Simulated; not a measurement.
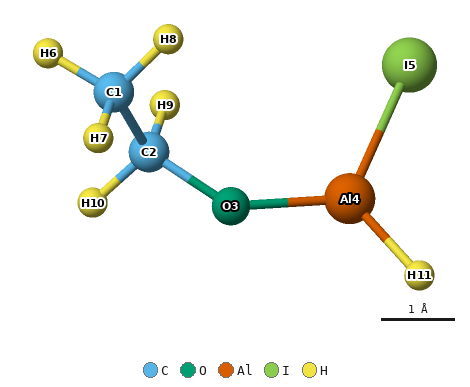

Figure 1. The input geometry (ball-and-stick view, seen at a tilt; atoms are numbered from 1 in the order of the input). Sticks mark near contacts. Bond lengths as drawn: Al–H 1.57 Å, Al–I 2.47 Å, Al–O 1.67 Å, C–C 1.51 Å, C–H 1.09 to 1.10 Å and C–O 1.41 Å.

**C₂H₆AlIO: single-point calculation**

System: C₂H₆AlIO, SMILES CC[O][AlH][I].
Method: RKS wB97M-V/def2-TZVPP.

The geometry comes from this level: PBE0-D4/def2-TZVP. Figures and captions count atoms from 1; the log counts them from 0 in places.

**Input**
```yaml
crystal:
  periodic: [false, false, false]
  atoms:
    - {symbol: C, position_ang: [0.152486, -0.641841, 1.476730]}
    - {symbol: C, position_ang: [-0.620328, 0.261443, 0.543657]}
    - {symbol: O, position_ang: [-0.592251, -0.230336, -0.773144]}
    - {symbol: Al, position_ang: [0.216882, 0.161908, -2.185662]}
    - {symbol: I, position_ang: [1.762010, 2.094210, -2.151187]}
    - {symbol: H, position_ang: [0.080617, -0.279491, 2.505371]}
    - {symbol: H, position_ang: [-0.242120, -1.659317, 1.439696]}
    - {symbol: H, position_ang: [1.209389, -0.671725, 1.199661]}
    - {symbol: H, position_ang: [-0.211635, 1.279460, 0.584587]}
    - {symbol: H, position_ang: [-1.668079, 0.318522, 0.859186]}
    - {symbol: H, position_ang: [-0.021772, -0.689834, -3.478295]}
basis:
  gaussian: {orbitals: def2-TZVPP}
hamiltonian: {xc: {name: wB97M-V}}
output: {forces: true, orbitals: {seedname: orbitals}}
```

Run on 4 threads of Arm Neoverse V1, 23 GiB of memory available, shared host.

Run as:
```bash
dft run in.yaml --threads 4 --pin off --events-out ev --progress --plain --max-ram 10444MiB
```

**The program's output**
```
Functional definition: wB97M-V
  name "wB97M-V"
  cite "Mardirossian & Head-Gordon, J. Chem. Phys. 144, 214110 (2016) doi:10.1063/1.4952647"
  cite "Becke, J. Chem. Phys. 107, 8554 (1997) doi:10.1063/1.475007"
  cite "Vydrov & Van Voorhis, J. Chem. Phys. 133, 244103 (2010) doi:10.1063/1.3521275"
  # Of w^i u^j: cxij and so on, Table III.
  parameter omega = 0.3/bohr
  parameter cx = 0.15
  parameter cx01 = 1.007
  parameter cx10 = 0.259
  parameter css00 = 0.443
  parameter css04 = -1.437
  parameter css10 = -4.535
  parameter css20 = -3.390
  parameter css43 = 4.278
  parameter cos00 = 1.000
  parameter cos10 = 1.358
  parameter cos20 = 2.924
  parameter cos21 = -8.812
  parameter cos60 = -1.390
  parameter cos61 = 9.142
  parameter b = 6.0
  parameter c = 0.01
  gx(w, u) = 1 - cx + cx01*u + cx10*w
  gss(w, u) = css00 + css04*u^4 + css10*w + css20*w^2 + css43*w^4*u^3
  gos(w, u) = cos00 + cos10*w + (cos20 + cos21*u)*w^2 + (cos60 + cos61*u)*w^6
  exchange = spin_sum(e_x_unif_sr(omega)*gx(b97_w, b97_u_x)) + cx*exact_x_sr(omega) + exact_x_lr(omega)
  correlation = spin_sum(e_c_pw_mod_same_spin*gss(b97_w, b97_u_same))
      + integral(e_c_pw_mod_opposite_spin*gos(b97_w_opposite, b97_u_opposite)) + vv10(b, c)
1526 factors; their error is unknown
365 factors; integrals over basis functions are off by at most 4.2e-5 eV
mean field evaluation 1: about -18912.9961 eV, gradient 5.4e1 eV
mean field evaluation 2: about -18911.7789 eV, gradient 6.4e1 eV
mean field evaluation 4: about -18918.7917 eV, gradient 2.4e0 eV
mean field evaluation 8: about -18918.8139 eV, gradient 4.1e-2 eV
mean field evaluation 16: about -18918.9637 eV, gradient 1.1e-3 eV
mean field -18918.96370336 eV, -695.2590923644 hartree, gradient 7.6e-5 eV, S^2 0.000000; 0 other end points of the search recorded, 0 dependent functions left out
the calculation of the forces begins
reference -18918.96375934 eV, -695.2590944216 hartree; 32, 32 occupied and 237, 237 virtual orbitals, 1526 factors
Total energy: -18918.96375934 eV, -695.2590944216 hartree
Atom 0 at     0.152486    -0.641841     1.476730 Å, force     0.098728    -0.120840     0.124624 eV/Å
Atom 1 at    -0.620328     0.261443     0.543657 Å, force    -0.146927     0.250680     0.225037 eV/Å
Atom 2 at    -0.592251    -0.230336    -0.773144 Å, force     0.008904    -0.095159    -0.193545 eV/Å
Atom 3 at     0.216882     0.161908    -2.185662 Å, force     0.017280    -0.069225    -0.208352 eV/Å
Atom 4 at     1.762010     2.094210    -2.151187 Å, force    -0.041163    -0.047773     0.009802 eV/Å
Atom 5 at     0.080617    -0.279491     2.505371 Å, force     0.006705    -0.027228    -0.079737 eV/Å
Atom 6 at    -0.242120    -1.659317     1.439696 Å, force     0.025855     0.078226    -0.004288 eV/Å
Atom 7 at     1.209389    -0.671725     1.199661 Å, force    -0.073085     0.004501     0.012081 eV/Å
Atom 8 at    -0.211635     1.279460     0.584587 Å, force    -0.031239    -0.081557    -0.009734 eV/Å
Atom 9 at    -1.668079     0.318522     0.859186 Å, force     0.099284    -0.001027    -0.027019 eV/Å
Atom 10 at    -0.021772    -0.689834    -3.478295 Å, force     0.035657     0.109403     0.151131 eV/Å
Dipole moment:    -0.100117    -0.074579     0.188196 e Å
```

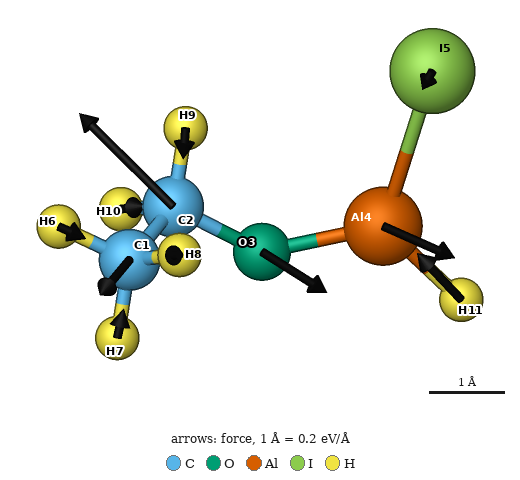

Figure 2. Forces on the atoms as black arrows (ball-and-stick view, seen at a tilt; atoms are numbered from 1 in the order of the input). The largest act on C2 (0.37 eV/Å); Al4 (0.22 eV/Å); O3 (0.22 eV/Å); C1 (0.20 eV/Å), among others. The geometry is not a stationary point of this energy.

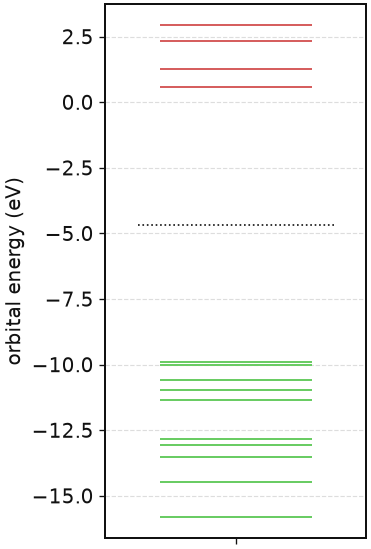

Figure 3. Orbital energies near the frontier; the dotted line parts filled from empty levels, and levels within 0.02 eV of each other stand side by side. Highest filled −9.91 eV, lowest empty 0.59 eV, 10.50 eV apart.

**Results in brief**

```tsv
quantity	value
outcome	converged
total energy	−18918.9638 eV
SCF solution under orbital rotations	stable
HOMO	−9.91 eV
LUMO	0.59 eV
largest force (length of the vector)	0.368 eV/Å
dipole moment	1.08 D
wall time	16 s (CPU time 62 s)
peak memory	1.1 GiB
```
